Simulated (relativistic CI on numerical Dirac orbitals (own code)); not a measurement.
Relativistic CI calculation, with input and output: F⁶⁺

F⁶⁺. Computed at this level: Dirac-Coulomb-Breit CI, KLI orbitals optimised for each configuration, model QED (radiative potential, 1s self-energy scaled to tabulated hydrogen-like ionisation energies) (relativistic CI on numerical Dirac orbitals, in-house).

**The input**
```
atom F  Z=9  charge=6  electrons=3
nucleus A=19  rms_radius_fm=2.8976
hamiltonian dirac-coulomb  breit=on  qed=on  c_scale=1
orbitals kli  potential=per-configuration
slater_scale 1
correlation none
mixing on
configurations
  [He] 2s
  [He] 2p
  [He] 3s
  [He] 3p
  [He] 3d
end
```

Hardware: 1 CPU thread, shared host.

The program writes its results to a structured record and prints no log; tables and figures of this report are taken from that record.

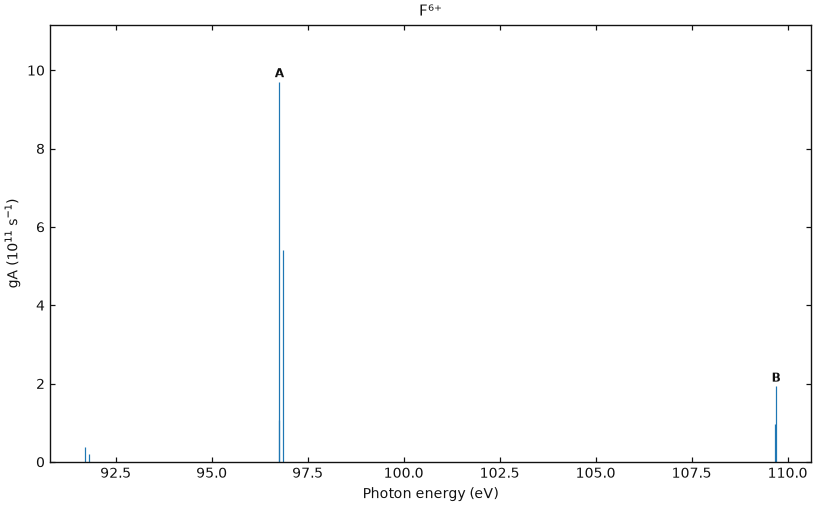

*The stronger electric dipole lines (weighted rates gA) for F⁶⁺.*

A: 3d ²D₅/₂ → 2p ²P°₃/₂, 96.76 eV, gA = 9.7×10¹¹ s⁻¹; B: 3p ²P°₃/₂ → 2s ²S₁/₂, 109.7 eV, gA = 1.9×10¹¹ s⁻¹. The strongest, A, lies in the extreme ultraviolet region.

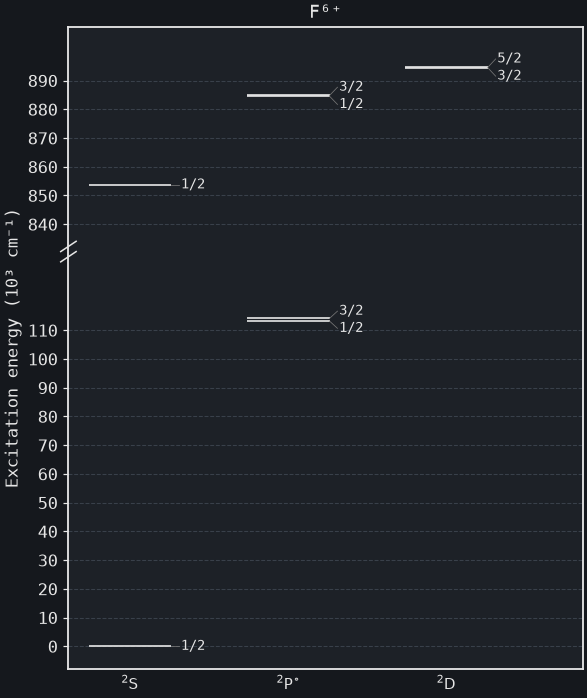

*Level diagram of F⁶⁺.*

The lowest level is 2s ²S₁/₂. The first excited level, 2p ²P°₁/₂, lies at 113,000 cm⁻¹. It is also the lowest level of opposite parity. The levels are well described in LS and in jj coupling alike (mean leading weight 100 % in LS and 100 % in jj).

| Configuration | Level | E (cm⁻¹) |
| --- | --- | --- |
| 2s | ²S₁/₂ | 0 |
| 2p | ²P°₁/₂ | 113,200 |
| 2p | ²P°₃/₂ | 114,100 |
| 3s | ²S₁/₂ | 853,700 |
| 3p | ²P°₁/₂ | 884,500 |
| 3p | ²P°₃/₂ | 884,800 |
| 3d | ²D₃/₂ | 894,500 |
| 3d | ²D₅/₂ | 894,600 |

**Key numbers**

| quantity | value |
| --- | --- |
| outcome | converged |
| lowest level | 2s ²S₁/₂ |
| first excited level | 2p ²P°₁/₂, 113,159 cm⁻¹ |
| levels computed | 8 |
| SCF iterations | 34 |

**Remarks**

Caveats: configurations can be misplaced by up to about 7 % of their energy.

The calculation behind this took 0.07 s of wall time on one thread (processor not recorded).
